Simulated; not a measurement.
# ZnO (P6_3mc): dielectric-dependent hybrid calculation in Python

Wanted for ZnO (P6_3mc): a dielectric-dependent hybrid calculation.

All numbers are computed with the Python package of the program. The levels of theory stand in the script.

**1. The system**

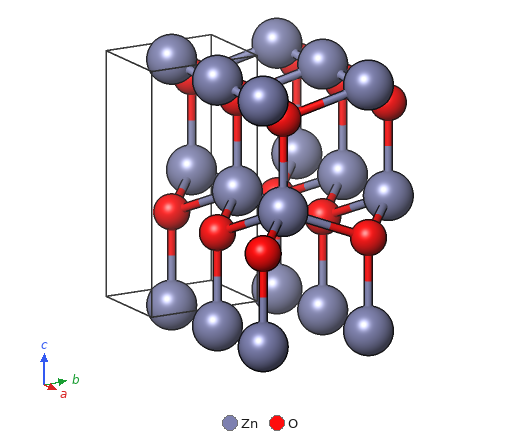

The starting structure, viewed slightly off an axis; zinc blue, oxygen red. 3×2×1 cells are drawn. Atoms on cell faces are repeated.

No structure file is read: the coordinates are typed or built in the script.

**2. The script**

ddh.py

```python
"""A hybrid whose exact exchange is one over the dielectric constant of ZnO."""

import dft as az
import numpy as np


def count_gap(report):
    # lowest empty less highest filled band, counting bands; zero where they overlap
    return max(report.get("gap_by_band_count_ev") or 0.0, 0.0)

lattice = az.Lattice.of(
    (3.249308, 0.0, 0.0),
    (-1.624654, 2.813983, 0.0),
    (0.0, 0.0, 5.205709),
)
sites = [
    ("Zn", (1 / 3, 2 / 3, 0.5)),
    ("Zn", (2 / 3, 1 / 3, 0.0)),
    ("O", (2 / 3, 1 / 3, 0.37901)),
    ("O", (1 / 3, 2 / 3, 0.87901)),
]
xtal = az.Crystal(lattice=lattice)
for symbol, position in sites:
    xtal = xtal.atom(symbol, position)

job = (
    xtal.calculation()
    .basis(420, xc_grid=2)
    .kpoints(6, 6, 3, center="monkhorst-pack")
    .mixing("msr1")
    .scf(tolerance=1e-09)
    .accuracy("medium")
    .occupations("fixed")
    .band_table()
)
semilocal = job.functional("pbe").run(threads=1).report
hybrid = job.functional(exchange="pbe", correlation="pbe", exact_fraction="inverse_dielectric").run(threads=1).report
alpha = hybrid["hybrid"]["exact_exchange_fraction"]
print(f"fraction of exact exchange {alpha:.4f}, so eps_inf = {1 / alpha:.2f} on this mesh")
print(f"gap by band count: {count_gap(semilocal):.3f} eV semilocal, {count_gap(hybrid):.3f} eV hybrid")
```

**3. The input behind the calls**

The package turns the script's settings into the engine's input (first run):

```yaml
crystal:
  lattice:
    - [3.249308, 0.0, 0.0]
    - [-1.624654, 2.813983, 0.0]
    - [0.0, 0.0, 5.205709]
  atoms:
    - { symbol: Zn, position: [0.3333333333333333, 0.6666666666666666, 0.5] }
    - { symbol: Zn, position: [0.6666666666666666, 0.3333333333333333, 0.0] }
    - { symbol: O, position: [0.6666666666666666, 0.3333333333333333, 0.37901] }
    - { symbol: O, position: [0.3333333333333333, 0.6666666666666666, 0.87901] }
accuracy: medium
basis:
  ecutwfc: 420.0
  xc_grid: 2
kpoints:
  mp_grid:
    grid: [6, 6, 3]
    shift: [0.5, 0.5, 0.0]
hamiltonian:
  xc: pbe
scf:
  convergence:
    dr2_threshold: 1.0e-09
  mixing:
    algorithm: msr1
  occupations:
    method: fixed
output:
  eigenvalues: true
```

**4. Running it**

Command:

```bash
$ python ddh.py
```

Standard output:

```text
DeckWarning: crystal.symmetry: narrowed to the stabiliser of the k-point mesh — unitary ops 12 → 4; excluded 8 operations that carry a point of the 6×6×3 mesh (shift [0.5, 0.5, 0]) off the mesh (the run samples exactly the mesh kpoints.mp_grid names, as under crystal.symmetry.detect: false, and its converged state has [...]
fraction of exact exchange 0.1960, so eps_inf = 5.10 on this mesh
gap by band count: 1.421 eV semilocal, 3.205 eV hybrid
```

(Warnings from the package without file and line, shortened.)

Wall time 95 s (1 thread of Intel Xeon Platinum 8259CL at 2.50GHz (Skylake/Cascade Lake), shared host); peak memory 1.4 GiB.

**5. What changed from run to run**

The engine's inputs for the other runs:

Run 2, against run 1:

```diff
@@ -20 +20,5 @@
-  xc: pbe
+  xc:
+    exchange: pbe
+    correlation: pbe
+    exx:
+      coeff: inverse_dielectric
```

**6. Run by run**

From the records of these 2 runs:

```
run  functional  hamiltonian.xc.exchange  hamiltonian.xc.correlation  energy (eV/atom)  gap on the mesh (eV)  SCF cycles  CPU time (s)
  1         pbe                  not set                     not set        -1943.4166                  1.42           8           2.1
  2     not set                      pbe                         pbe        -1943.4202                  3.20          16            91
```

Totals under unlike functionals or potentials can't be compared directly.

**7. Summary of results**

| quantity | value |
| --- | --- |
| runs compared | 2 |
| gap on the mesh | 1.42 (pbe) to 3.20 eV (the functional composed in the script) |

The fraction is 0.1960, one over a dielectric constant of 5.10 on this mesh. It opens the gap from 1.421 to 3.205 eV, by 1.78 eV. What to keep in mind:
- The settings weren't tested for convergence.
- This mesh misses the zone centre, where many direct gaps lie, so the gap can be several times too large.
- The structure is a deposited one; the phase is the one named, whichever is stable at ambient conditions.
- Levels are Kohn-Sham eigenvalues on this mesh.
- The dielectric constant and the gaps are those of a coarse mesh.
